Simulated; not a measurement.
## Where Rh_Zn puts its levels in the gap of ZnO (P6_3mc)

Aim: at which Fermi levels does Rh_Zn in ZnO (P6_3mc) change its charge? The model is a cell of 72 host atoms with 1 Zn taken out and 1 Rh put in.

Main program and level: unnamed code; place-levels on r2SCAN runs: charge-transition levels and formation energies with image-charge correction and potential alignment at the atomic sites; PAW set soft_1.

**Measured values to reproduce.**

“Band structure of ZnO from resonant x-ray emission spectroscopy” (2008, arxiv:0805.4641) quotes from earlier work for ZnO, wurtzite (bulk crystal): band gap (fundamental direct gap at Gamma, experimental literature value) 3.4 eV [Rounded literature value quoted in passing for comparison with theory; sample, method and …].

### Step 1. The starting structure

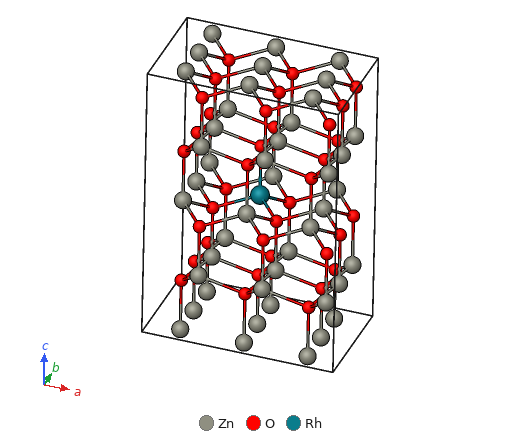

The starting structure, seen slightly off an axis (zinc grey, oxygen red, rhodium blue). Some periodic images of atoms are drawn too.

The cell holds 72 atoms: 35 Zn, 36 O and 1 Rh. Its edges and angles: a = 9.705 Å, b = 9.705 Å, c = 10.424 Å, α = 90.0°, β = 90.0°, γ = 120.0°. It derives from ZnO (space group P6_3mc). Nearest the centre at fractional (0.444, 0.556, 0.500): Rh38 at 0.00 Å, O11 at 1.97 Å, O43 at 1.97 Å, O35 at 1.97 Å, O40 at 1.98 Å, Zn13 at 3.21 Å, Zn9 at 3.21 Å, Zn41 at 3.21 Å.

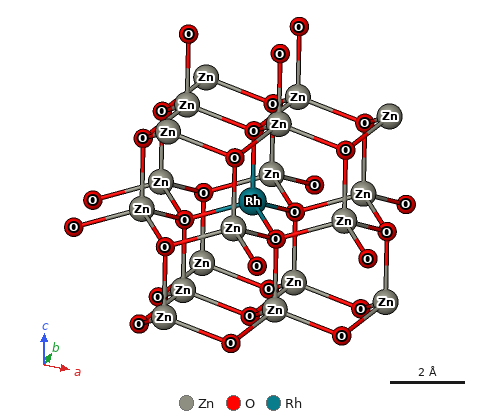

The atoms within 5 Å of the centre.

Screening for the image-charge correction: ε∞ = (5.30, 5.30, 5.34), ε0 = (10.11, 10.11, 10.97), computed on the host (DFPT, PBEsol, on the r2SCAN cell), and a cell off the functional's own equilibrium shifts the ionic part.

The cell's shortest repeat is 9.7 Å.

### Step 2. Charge states

A transition level is the Fermi level at which two charge states cost the same, so each charge needs its own total energy, at its own relaxed structure.

Random displacements of about 0.05 Å break the site symmetry at the start, so that the relaxation can reach a distorted minimum if there is one. Forces are taken at one point at (¼, ¼, ¼). The cell holds 1 electron more than the neutral one, with a uniform background that keeps it neutral on the whole.

The sampling was tested on the host first: at the k-points planned (1x1x1 shifted 0.25 0.25 0.25) its energy lies -0.008 eV an atom from the dense-mesh value, under the bound of 0.02 eV set for this test; that bounds the host's error, not the defect's.

One of the inputs; charge, spin and start change from state to state.

Input file qm1.relax/input.yaml:

```yaml
crystal:
  lattice:
    - [9.70468608, 0.0, 0.0]
    - [-4.85234304, 8.40450468, 0.0]
    - [0.0, 0.0, 10.4244165]
  atoms:
    - { symbol: Zn, position: [0.22222222, 0.11111111, 0.25020876] }
    - { symbol: Zn, position: [0.11111111, 0.22222222, 0.00020876] }
    - { symbol: O, position: [0.22222222, 0.11111111, 0.43994624] }
[... 2 atom lines left out ...]
    - { symbol: Zn, position: [0.11111111, 0.22222222, 0.50020876] }
[... 2 atom lines left out ...]
    - { symbol: Zn, position: [0.22222222, 0.44444444, 0.25020876] }
[... 1 atom line left out ...]
    - { symbol: O, position: [0.22222222, 0.44444444, 0.43994624] }
[... 1 atom line left out ...]
    - { symbol: Zn, position: [0.22222222, 0.44444444, 0.75020876] }
    - { symbol: Zn, position: [0.11111111, 0.55555556, 0.50020876] }
[... 4 atom lines left out ...]
    - { symbol: O, position: [0.22222222, 0.77777778, 0.43994624] }
[... 10 atom lines left out ...]
    - { symbol: Zn, position: [0.44444444, 0.22222222, 0.50020876] }
[... 2 atom lines left out ...]
    - { symbol: Zn, position: [0.55555556, 0.44444444, 0.25020876] }
[... 1 atom line left out ...]
    - { symbol: O, position: [0.55555556, 0.44444444, 0.43994624] }
    - { symbol: O, position: [0.44444444, 0.55555556, 0.18994624] }
    - { symbol: Zn, position: [0.55555556, 0.44444444, 0.75020876] }
    - { symbol: Rh, position: [0.44444444, 0.55555556, 0.50020876] }
[... 1 atom line left out ...]
    - { symbol: O, position: [0.44444444, 0.55555556, 0.68994624] }
    - { symbol: Zn, position: [0.55555556, 0.77777778, 0.25020876] }
[... 1 atom line left out ...]
    - { symbol: O, position: [0.55555556, 0.77777778, 0.43994624] }
[... 1 atom line left out ...]
    - { symbol: Zn, position: [0.55555556, 0.77777778, 0.75020876] }
    - { symbol: Zn, position: [0.44444444, 0.88888889, 0.50020876] }
[... 15 atom lines left out ...]
    - { symbol: Zn, position: [0.77777778, 0.55555556, 0.50020876] }
[... 7 atom lines left out ...]
    - { symbol: Zn, position: [0.77777778, 0.88888889, 0.50020876] }
[... 1 atom line left out ...]
    - { symbol: O, position: [0.77777778, 0.88888889, 0.68994624] }
  host:
    repeats: [3, 3, 2]
    atoms:
      - { symbol: Zn, position: [0.66666667, 0.33333333, 0.50041751] }
      - { symbol: Zn, position: [0.33333333, 0.66666667, 0.00041751] }
      - { symbol: O, position: [0.66666667, 0.33333333, 0.87989249] }
      - { symbol: O, position: [0.33333333, 0.66666667, 0.37989249] }
total_charge: -1
basis:
  ecutwfc: 500
  xc_grid: 2
hamiltonian:
  xc: r2scan
  pseudopotentials: { kind: paw, paw: { folder: soft_1 } }
kpoints:
  mp_grid: { grid: [1, 1, 1], shift: [0.25, 0.25, 0.25] }
scf:
  occupations: { method: fixed }
  max_iter: 100
output:
  forces: true
  charged_corrections:
    epsilon: [5.3, 5.3, 5.34]
    static_epsilon: [10.11, 10.11, 10.97]
    defect_position: [0.444444, 0.555556, 0.500209]
relax:
  f_tol: 0.02
  max_steps: 80
  random_displacement: { amplitude: 0.05, seed: 9503 }
checkpoint:
  write: "../qm1.relax.run"
  compress: false
  write_wavefunctions: true
  write_every: 100000
```

Started as:

```bash
> dft run input.yaml --threads 32 --pin off --max-ram 56524MiB --backend cuda --events-out ev --progress --plain --runs-dir out --max-vram 78GiB
```

Defect states can disperse in a cell of this size, so the energy is taken again at a 2×2×2 shifted mesh, on the relaxed structure.

The run of this state that the levels use, under r2SCAN:

Input file qm1.point/input.yaml:

```yaml
crystal:
  checkpoint: "../qm1.relax.run"
  host: checkpoint
total_charge: -1
basis:
  ecutwfc: 500
  xc_grid: 2
hamiltonian:
  xc: r2scan
  pseudopotentials: { kind: paw, paw: { folder: soft_1 } }
kpoints:
  mp_grid: { grid: [2, 2, 2], shift: [0.5, 0.5, 0.5] }
scf:
  occupations: { method: fermi_dirac, width: 0.01 }
  max_iter: 100
output:
  forces: true
  eigenvalues: true
  charged_corrections:
    epsilon: [5.3, 5.3, 5.34]
    static_epsilon: [10.11, 10.11, 10.97]
    defect_position: [0.444444, 0.555556, 0.500209]
  eigenstates: { localisation: true }
  populations: true
  band_densities: [{ bands: [v1, v1] }, { bands: [c1, c1] }]
  write_density: true
  write_potential: true
  volumetric_format: npy
checkpoint:
  read: "../qm1.relax.run"
  write: "../qm1.point.run"
  compress: false
  write_wavefunctions: false
  write_every: 100000
```

Relaxations under r2SCAN at one point at (¼, ¼, ¼); times on 1 × NVIDIA GB200 with 32 threads of Arm Neoverse V2, shared host:

| charge | moment (μB) | occupations | outcome | steps | largest displacement against the far atoms (Å) | time |
| --- | --- | --- | --- | --- | --- | --- |
| −1 | 0 | fixed | converged | 23 | 0.86 | 28 s |
| −1 | 2 | fixed | converged | 11 | 0.61 | 21 s |
| 0 | 1 | fixed | converged | 10 | 0.20 | 27 s |
| 0 | 3 | fixed | converged | 5 | 0.18 | 8.5 s |
| +1 | 0 | fixed | not converged | - | - | 5.4 s |
| +1 | 0 | fermi-dirac | converged | 10 | 0.43 | 15 s |
| +1 | 4 | fixed | converged | 8 | 0.10 | 17 s |
| +1 | 2 | fixed | converged | 15 | 0.28 | 25 s |
| +2 | 1 | fixed | converged | 32 | 0.85 | 36 s |
| +2 | 5 | fixed | converged | 7 | 0.10 | 14 s |
| +2 | 3 | fixed | converged | 16 | 0.36 | 25 s |

Single points under r2SCAN at a 2×2×2 shifted mesh; times on 1 × NVIDIA GB200 with 32 threads of Arm Neoverse V2, shared host:

| charge | moment (μB) | occupations | outcome | time |
| --- | --- | --- | --- | --- |
| −1 | 0 | fermi-dirac | converged | 4.1 s |
| −1 | 2 | fermi-dirac | converged | 10 s |
| 0 | 1 | fermi-dirac | converged | 13 s |
| 0 | 3 | fermi-dirac | converged | 9.5 s |
| +1 | 0 | fermi-dirac | converged | 3.8 s |
| +1 | 4 | fermi-dirac | converged | 9.1 s |
| +1 | 2 | fermi-dirac | converged | 8.2 s |
| +2 | 1 | fermi-dirac | converged | 8.5 s |
| +2 | 5 | fermi-dirac | converged | 9 s |
| +2 | 3 | fermi-dirac | converged | 8.9 s |

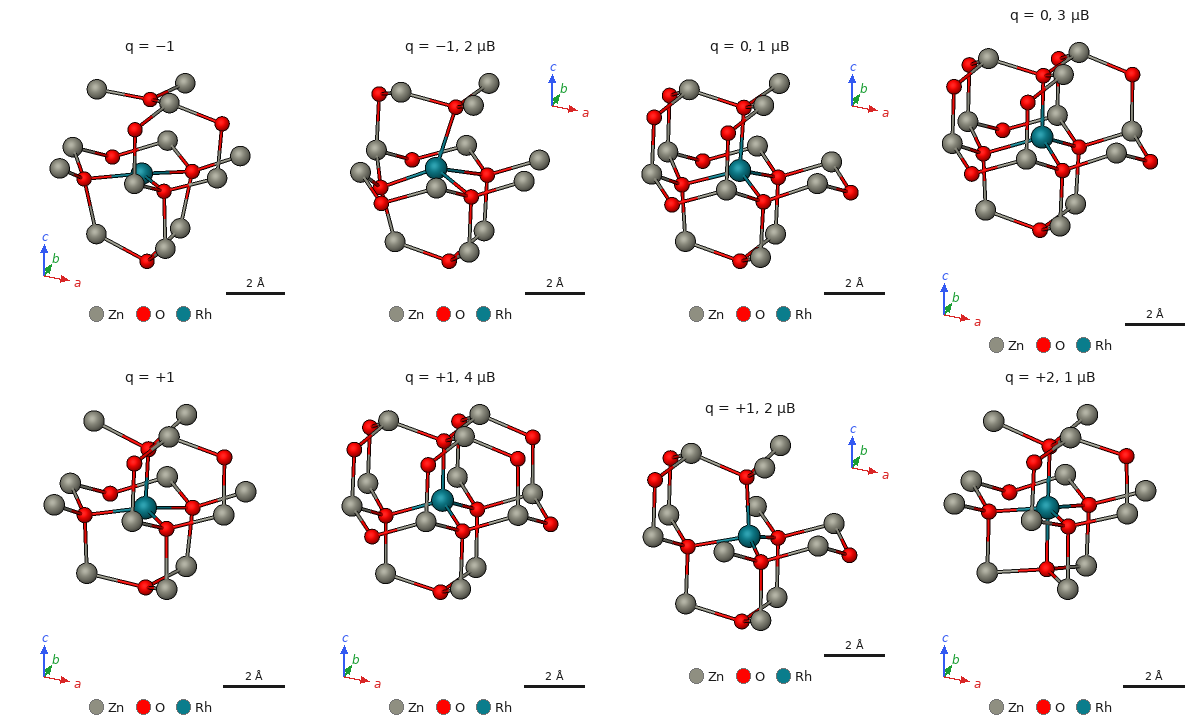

The structures near the centre after relaxation with r2SCAN, by charge.

Distances (Å) from Rh38 to the nearest atoms after relaxation with r2SCAN:

```
charge  moment (μB)      1.      2.      3.       4.       5.       6.
    −1            0  O 2.04  O 2.04  O 2.20  Zn 2.62  Zn 2.63  Zn 2.84
    −1            2  O 2.04  O 2.28  O 2.28   O 2.28  Zn 2.86  Zn 2.88
     0            1  O 2.09  O 2.10  O 2.16   O 2.17  Zn 3.16  Zn 3.16
     0            3  O 2.12  O 2.12  O 2.12   O 2.14  Zn 3.23  Zn 3.24
    +1            0  O 2.00  O 2.02  O 2.02   O 2.04   O 2.68  Zn 2.96
    +1            4  O 2.04  O 2.05  O 2.05   O 2.07   O 3.20  Zn 3.25
    +1            2  O 1.97  O 1.97  O 2.04   O 2.14   O 2.96  Zn 3.08
    +2            1  O 1.92  O 1.95  O 1.95   O 2.07   O 2.08  Zn 3.01
    +2            5  O 2.00  O 2.00  O 2.00   O 2.00   O 3.19  Zn 3.29
    +2            3  O 1.89  O 1.89  O 2.03   O 2.11   O 2.92  Zn 3.09
```

(Continued in part 2 of 2.)

[Logs are printed without paths, hosts, clocks, repeated set-up lines and the standing remarks that a program may print on its own settings, such as how far it seeks lower states.]

[Hosts, paths, dates, database ids (printed as entryN), source tags and the programs' standing remarks are cut or masked in the printed files.]

[Where a table of states has a column of steps, it counts the stored structures, which are thinned; the runs took as many ionic steps or more.]

[A defect's name tells the site on which it was built; relaxed atoms can leave that site.]

[For some hosts the program warned that the k-mesh of the response run may be too coarse for force constants and the static dielectric constant; such warnings are not shown here.]
